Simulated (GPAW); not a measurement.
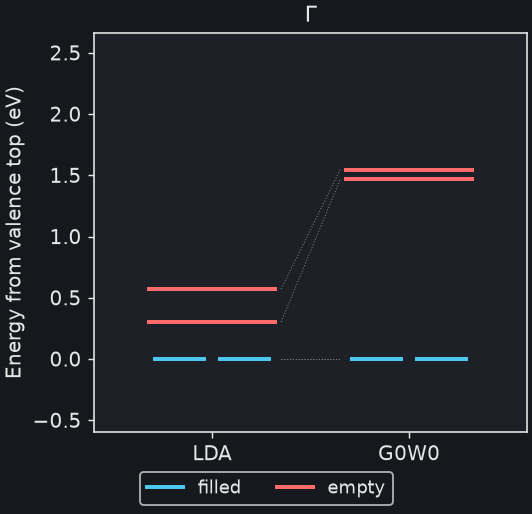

Levels at Γ in LDA and in G0W0, each set counted from its own valence top.

System: wurtzite GaAs, space group P6_3mc (No. 186), 4 atoms in the cell; a = 3.994 Å, c = 6.586 Å (hexagonal axes). Starting point: LDA, the program's PAW data sets (release 1.2.1) made for this functional, no spin polarisation, no spin-orbit coupling, 4×4×2 k mesh, 400 eV cutoff, Fermi-Dirac smearing of 0.001 eV (GPAW). Many-body step: G0W0 with response cutoff 100 eV, frequency model plasmon pole and response bands 206, extrapolated in the response cutoff.

### By how much does the gap open?

Over the k points that were corrected, the smallest gap goes from 0.30 eV in LDA (direct at Γ) to 1.47 eV in G0W0 (direct at Γ), a change of +1.17 eV.

### What are the quasiparticle weights at the band edges?

The quasiparticle weight (renormalisation factor) lies between 0.78 and 0.79 for the top filled and first empty levels.

```csv
k point,LDA direct gap (eV),G0W0 direct gap (eV)
Γ,0.30,1.47
```

The k mesh is coarse (spacing up to 0.48 Å⁻¹), so the values aren't converged. The quasiparticle gap is taken among the few k points that were corrected. The long-wavelength limit can be off by a per cent or two. Spin-orbit coupling is left out, which matters for As. The usual form of GaAs is zincblende. The potentials hold the d shell of Ga in the core, which widens gaps. The mesh is finite, so these values aren't fully converged.

Cost: the GPAW run behind this (4 atoms in its input) needed 2.7 min of wall time on one thread of Arm Neoverse V1. The host was shared, so the time is rough.
